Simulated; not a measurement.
# Si_Sn in SnO2 (P4_2/mnm), charge +1, part 2 of 2

How does the lattice of SnO2 (P4_2/mnm) respond to Si_Sn at charge +1, and which states lie at the filling edge? The model is a cell of 72 host atoms with 1 Sn taken out and 1 Si put in.

Plane-wave PAW DFT, r2SCAN; relaxation and single points of a defect supercell at fixed charge in a uniform background.

So far: The starting structure; Geometry, r2SCAN.

## 2. Geometry, r2SCAN (continued)

Level of this step: plane-wave PAW DFT, r2SCAN; relaxation of all atoms of a defect supercell at fixed charge in a uniform background; PAW set soft_1.

Step by step:

```tsv
step	energy less that of the first step (eV)	largest force component (eV/Å)
1	0.0000	3.0788
2	-2.9563	1.5283
3	-3.7086	0.5213
4	-3.7796	0.1934
5	-3.7881	0.0282
6	-3.7885	0.0083
```

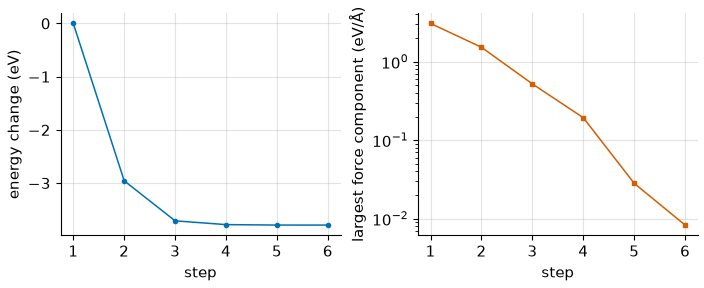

Energy and largest force along the relaxation.

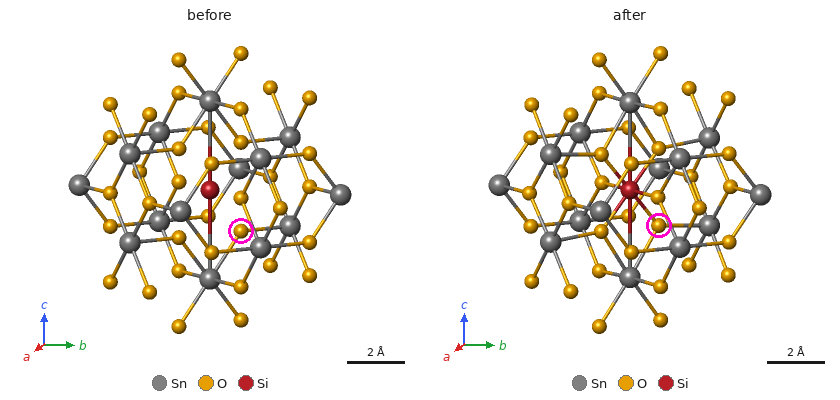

Before and after: the atoms that start within 5 Å of the centre. O28, which moves most, is ringed if it is among them.

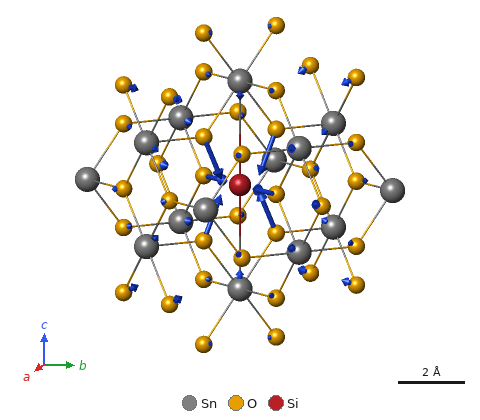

Displacements in the relaxation from the typed sites near the centre, exaggerated, the mean shift taken out; the longest in the cell stands for 0.24 Å.

The atoms that moved most (Å, from the sites as typed, ahead of the random displacement, the mean shift of all atoms taken out):

```tsv
atom	dx	dy	dz	length
O28	0.068	-0.071	0.215	0.236
O45	-0.071	0.068	0.215	0.236
O51	-0.068	0.071	-0.215	0.236
O34	0.071	-0.068	-0.215	0.236
O71	-0.145	-0.145	-0.002	0.205
O18	0.145	0.145	0.002	0.205
O17	0.046	0.046	0.000	0.065
O72	-0.046	-0.046	0.000	0.065
```

The largest force component ends at 0.0083 eV/Å, within the tolerance of 0.02 eV/Å. The energy fell by 3.79 eV, counted from the randomly displaced start.

Neighbours of Si68 at the end:

```tsv
atom	distance (Å)
O45	1.838
O51	1.838
O28	1.838
O34	1.838
O18	1.854
O71	1.854
Sn62	3.149
Sn56	3.149
```

## 3. Levels and charges at this geometry

The relaxed structure is kept and the sampling changed to a 2×2×2 shifted mesh. This run also reports how far each state near the gap is spread, and the spin density at the nuclei.

The sampling is now a 2×2×2 shifted mesh.

The input, qp1_M1.point/input.yaml:

```yaml
crystal:
  checkpoint: "../qp1_M1.relax.run"
  host: checkpoint
total_charge: 1
basis:
  ecutwfc: 500
  xc_grid: 2
hamiltonian:
  xc: r2scan
  pseudopotentials: { kind: paw, paw: { folder: soft_1 } }
kpoints:
  mp_grid: { grid: [2, 2, 2], shift: [0.5, 0.5, 0.5] }
magnetization:
  spin_polarized: true
  initial_magnetization: 1
  spin_locking: { lock_magnetization: hard }
scf:
  occupations: { method: fermi_dirac, width: 0.01 }
  max_iter: 100
output:
  forces: true
  eigenvalues: true
  charged_corrections:
    epsilon: [4.6, 4.6, 4.91]
    static_epsilon: [13.48, 13.48, 10.42]
    defect_position: [0.5, 0.5, 0.666667]
  eigenstates: { localisation: true }
  populations: true
  efg: {}
checkpoint:
  read: "../qp1_M1.relax.run"
  write: "../qp1_M1.point.run"
  compress: false
  write_wavefunctions: false
  write_every: 100000
```

Run with:

```
$ dft run input.yaml --threads 4 --pin off --max-ram 15073MiB --backend cpu --events-out ev --progress --plain --runs-dir out
```

Numbers of over 12 decimals in the logs are rounded to 6 here.

Output:

```text
[...]
Warning: at least one further symmetry operation maps every atom of the structure, as the run holds it, onto an atom to within 2.38e-5 (fractional), and is not used: no operation is sought that the atoms, as the run holds them, miss by more than 2.00e-5, [...]
[...]
crystal.checkpoint: the structure is that of <dir>, a `relax` run, at its step 6: its result, under r2scan at a charge of 1 e; 72 atoms read, 0 with a starting moment; crystal.structure_sha256 for this input is
Sn: output.efg is read without spin–orbit coupling, which moves field gradients at and beside such atoms by some per cent and up to a factor of two; PAW files take it under magnetization.noncollinear and magnetization.spin_orbit
[...]
Crystal: 72 atoms, lattice volume = 869.415 Å³
Basis set: ecut = 500 eV, 22119 PW (Γ), exchange–correlation on 144×144×144 points (8 copies of the dense FFT grid, shifted against one another)
Bands: 379, of which v1, the nominal top of the filled ones, is band 307 counted from 1 (306 counted from 0)
Symmetry: 1 space group operations
[...]
k-points: 4 of 8 (time reversal used)
[...]
Stability of the state it starts from, as read at its close in the collinear treatment: not read, because the mixer in use, unlike msr1, does not test its closes by its own steps (another_mixer); its run was given moments
Starting moments: Σ|m| = 1 μB on 72 of 72 sites; this step starts from the density that it was given
[...]
SCF iter   9: F=-166841.470034 eV  HF=-166841.470034 eV  |F-HF|=4.42e-9  |Δ(HF+E_count)|=   3.35e-8  Δρ=5.47e-7 (↑5.44e-7 ↓5.47e-7)  dr2=6.02e-9  dr2_τ=1.40e-10  dr2_m=8.00e-11  M=1.000 μB ∫|m|=1.189 μB  ethr=9.08e-12  ⟨swp⟩=3.0  Hψ=6664  notcnv=0
SCF 1 converged in 9 iterations: F = -166841.470034 eV  dr2 = 6.02e-9
[...]
this state was not tested for a lower state beside it, because the mixer in use, unlike msr1, does not test its closes by its own steps (another_mixer; see scf.mixing.algorithm and scf.lower_state_search)
SCF converged after 9 iterations
Magnetization: 1.0000 μB (307.0000 up, 306.0000 down)
Absolute magnetization: 1.1902 μB (∫|ρ↑−ρ↓|, with the PAW one-centre terms)
[...]
Per-site moments (μB) at R_I (Å): [(-0.000271694, 0.850046), (-0.000177938, 0.853813), (0.00377259, 0.850046), [... 69 left out ...]
Free energy (F): -166841.470034 eV
[...]
Internal energy: -166841.470034 eV  (E = F + TS)
E sigma→0 (E₀):  -166841.470034 eV
Entropy (-TS):   -0.000000 eV (-0.000 meV/atom)
Fermi energy:    8.635870 (↑ 10.000828, ↓ 8.599619) eV
[...]
--- Forces (eV/Å), atoms counted from 1 ---
  atom   1  Sn     0.00594927     0.00520709    -0.01441891
  atom   2  Sn     0.00481690     0.00290577    -0.00730538
  [... 15 atoms left out ...]
  atom  18  O     -0.00697756    -0.00766463    -0.01587810
  [... 9 atoms left out ...]
  atom  28  O      0.00761030     0.00282203    -0.00271344
  [... 5 atoms left out ...]
  atom  34  O     -0.00159143    -0.00810013     0.00275826
  atom  35  O      0.00277967    -0.00012565     0.00003979
  [... 9 atoms left out ...]
  atom  45  O      0.00290847     0.00747397    -0.00291235
  [... 5 atoms left out ...]
  atom  51  O     -0.00620161    -0.00337976     0.00211600
  [... 4 atoms left out ...]
  atom  56  Sn    -0.01374114    -0.01355697     0.00264560
  [... 5 atoms left out ...]
  atom  62  Sn     0.01183337     0.01384933    -0.00330387
  [... 5 atoms left out ...]
  atom  68  Si    -0.00079336     0.00080953     0.00086049
  [... 2 atoms left out ...]
  atom  71  O      0.00732249     0.00717379     0.01524422
  [... 1 atom left out ...]
  max |Σ_I F_I| component: 1.16e-3 eV/Å
--- PAW observables at the nuclei: V_zz in 10²¹ V/m², potentials from the cell's mean, atoms counted from 1 ---
  [... 34 lines on atoms farther from the defect left out ...]
  atom  18  O  V_zz =    -5.123038   η = 0.9932   by run symmetry: allowed
            electrostatic potential = -626.270388 V   contact ρ = 2156.200913 e/Å³   contact ρ_s (e/Å³): all electrons +0.165906, valence +0.468740
  [... 18 lines on atoms farther from the defect left out ...]
  atom  28  O  V_zz =    -7.535996   η = 0.5374   by run symmetry: allowed
[...]
atom  34  O  V_zz =    -7.536838   η = 0.5373   by run symmetry: allowed
[...]
atom  35  O  V_zz =   -10.434205   η = 0.1226   by run symmetry: allowed
[...]
atom  45  O  V_zz =    -7.541597   η = 0.5371   by run symmetry: allowed
[...]
atom  51  O  V_zz =    -7.537135   η = 0.5371   by run symmetry: allowed
[...]
atom  56  Sn V_zz =   +11.335640   η = 0.2598   by run symmetry: allowed
[...]
atom  62  Sn V_zz =   +11.338998   η = 0.2604   by run symmetry: allowed
[...]
atom  68  Si V_zz =    -0.854853   η = 0.3391   by run symmetry: allowed
[...]
atom  71  O  V_zz =    -5.112986   η = 0.9959   by run symmetry: allowed
[...]
F Makov-Payne    = n/a  (the rows are of the electrons' constant alone; dft place-levels tells what screens the charge)
[...]
--- Band table (eV; the first three rows and the last of 8) ---
[...]
[... further k-points left out ...]
--- Löwdin populations: 72 sites ---
  site symbol       q [e]    m [muB]
     0     Sn     12.1360    -0.0013
     1     Sn     12.1439    -0.0009
  [... 15 atoms left out ...]
    17      O      6.7313     0.1866
  [... 9 atoms left out ...]
    27      O      6.7651     0.1053
  [... 5 atoms left out ...]
    33      O      6.7651     0.1053
    34      O      6.8503     0.0120
  [... 9 atoms left out ...]
    44      O      6.7651     0.1051
  [... 5 atoms left out ...]
    50      O      6.7651     0.1053
  [... 4 atoms left out ...]
    55     Sn     12.1489    -0.0062
  [... 5 atoms left out ...]
    61     Sn     12.1489    -0.0062
  [... 5 atoms left out ...]
    67     Si      2.3806    -0.0201
  [... 2 atoms left out ...]
    70      O      6.7311     0.1870
  [... 1 atom left out ...]
  spilling = 0.005088 (of n_electrons = 613.000000)
```

The job ended after 5.7 min (4 threads of Arm Neoverse V2, shared host; peak memory 7.9 GiB; 22 min of CPU time).

Under r2SCAN at a 2×2×2 shifted mesh the largest force component on this structure is 0.02 eV/Å.

From eigenstates.tsv, first k-point; energies on the run's zero. The participation number counts the atoms that a state is spread over, of 72; bands count from 0.

```tsv
spin	band	energy (eV)	occupation	participation	largest share on	share
down	300	8.156	1.00	38.3	O60	0.04
down	301	8.181	1.00	31.6	O28	0.06
down	302	8.190	1.00	24.2	O11	0.10
down	303	8.235	1.00	34.6	O36	0.06
down	304	8.257	1.00	34.4	O22	0.06
down	305	8.447	1.00	35.3	O71	0.07
down	306	8.751	0.00	11.9	O71	0.16
down	307	11.500	0.00	68.9	Sn14	0.02
down	308	12.923	0.00	40.3	Sn56	0.07
down	309	13.009	0.00	47.9	Sn20	0.04
down	310	13.252	0.00	62.5	Sn7	0.04
up	301	8.093	1.00	38.9	O36	0.04
up	302	8.130	1.00	35.3	O11	0.06
up	303	8.172	1.00	35.9	O36	0.04
up	304	8.196	1.00	30.2	O5	0.07
up	305	8.222	1.00	37.1	O11	0.05
up	306	8.521	1.00	46.6	O27	0.03
up	307	11.482	0.00	68.9	Sn14	0.02
up	308	12.904	0.00	40.1	Sn56	0.07
up	309	12.992	0.00	47.9	Sn20	0.04
up	310	13.239	0.00	62.3	Sn7	0.04
up	311	13.691	0.00	59.6	Sn13	0.03
```

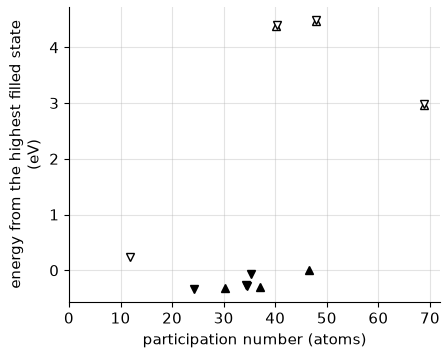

States next to the filling edge at the first k-point: energy against spread. Filled marks are occupied, open marks empty; triangles up and down are the spins.

Under r2SCAN at the first k-point of a 2×2×2 shifted mesh, the highest filled state is spin up, spread over 47 of 72 atoms, and the lowest empty one, 0.23 eV above it, is spin down, spread over 12 of 72 atoms.

Valence electrons by atom (Löwdin), nearest atoms first, with the excess over far atoms of the same element, which can also hold differences between inequivalent host sites (the log counts sites from 0):

```tsv
atom	distance from the centre (Å)	electrons	excess
Si68	0.01	2.381	-
O28	1.83	6.765	-0.087
O45	1.84	6.765	-0.087
O34	1.84	6.765	-0.087
O51	1.84	6.765	-0.087
O18	1.85	6.731	-0.121
O71	1.86	6.731	-0.121
Sn62	3.15	12.149	0.010
```

The largest moments in the atoms' spheres: O71 0.16, O18 0.16, O28 0.09, O34 0.09, O51 0.09, O45 0.09 μB.

Contact couplings A = (2/3) μ0 ge μB gN μN ρs / (2S h), for each element's most abundant magnetic isotope:

```tsv
atom	isotope	distance from the centre (Å)	contact spin density (e/Å³)	A (MHz)
Sn56	119Sn	3.15	-0.275	68.4
Sn62	119Sn	3.15	-0.275	68.4
Sn67	119Sn	3.68	-0.271	67.4
Sn61	119Sn	3.68	-0.271	67.3
Sn7	119Sn	3.67	-0.271	67.3
Sn13	119Sn	3.68	-0.271	67.2
Sn31	119Sn	3.68	-0.176	43.8
Sn25	119Sn	3.68	-0.176	43.8
Sn49	119Sn	3.69	-0.176	43.7
Sn43	119Sn	3.69	-0.176	43.7
```

From the caveats of place-levels on the r2SCAN run of this state at a 2×2×2 shifted mesh, each cut to its opening words:

- charge +1 (1 μB): a band-filling correction moves a carrier to the host's band edge, which changes its energy by -0.072 eV
- charge +1 (1 μB): its displacements don't fall off away from the defect: farther atoms stand 0.01 Å off the host's places
- charge +1 (1 μB): flagged: stability check not made

## 4. What came out

```json
{
  "charge": "+1",
  "total moment": "1.00 μB, locked in the input",
  "energy gained in the first finished relaxation of this state as set up": "3.79 eV, from the randomly displaced start",
  "largest displacement from the ideal sites": "0.24 Å",
  "neighbours of Si68": "O 1.84, O 1.84, O 1.84, O 1.84, O 1.85, O 1.85 Å",
  "move of Si68 off its site": "0.00 Å",
  "highest filled state at the first k-point": "spin up, spread over 47 of 72 atoms",
  "lowest empty state at the first k-point": "0.23 eV above it, spin down, spread over 12 of 72 atoms",
  "largest moment in an atom's sphere": "0.16 μB on O71; 1 other comes within a tenth of that"
}
```

**Reading.** At charge +1 the cell relaxes by 3.79 eV from its start (a figure that depends in part on that start) in its first finished relaxation; after the last one (r2SCAN) atoms stand up to 0.24 Å from the ideal sites; at the first k-point the highest filled state is spread over 47 of 72 atoms and the lowest empty one lies 0.23 eV above it. place-levels (r2SCAN) holds charge +1 at 1 μB, and puts (+1/0) at -0.01 eV (with band filling) above the valence top, with a gap of 1.80 eV. The energy fell by 3.789 eV from the randomly displaced start; against the sites as typed, O28 ends farthest off, by 0.24 Å, once the mean shift is taken out. Against a neutral run at the same places, place-levels reads the difference in charge as narrow (1.63 Å where it is widest against the cell, wide from 1.65 Å); the carrier so read can be that of either run. Under r2SCAN at a 2×2×2 shifted mesh, the place-levels run that reads this state adds a band-filling term of -0.07 eV, which it does where it finds carriers beyond a band edge of the host. Limits: r2SCAN makes the gap too small and tends to spread out bound carriers; spin–orbit coupling, which can matter with heavy atoms, is left out.

[Logs are printed without paths, hosts, clocks, repeated set-up lines and the standing remarks that a program may print on its own settings, such as how far it seeks lower states.]

[Hosts, paths, dates, database ids (printed as entryN), source tags and the programs' standing remarks are cut or masked in the printed files.]

[A defect's name tells the site on which it was built; relaxed atoms can leave that site.]

[For some hosts the program warned that the k-mesh of the response run may be too coarse for force constants and the static dielectric constant; such warnings are not shown here.]
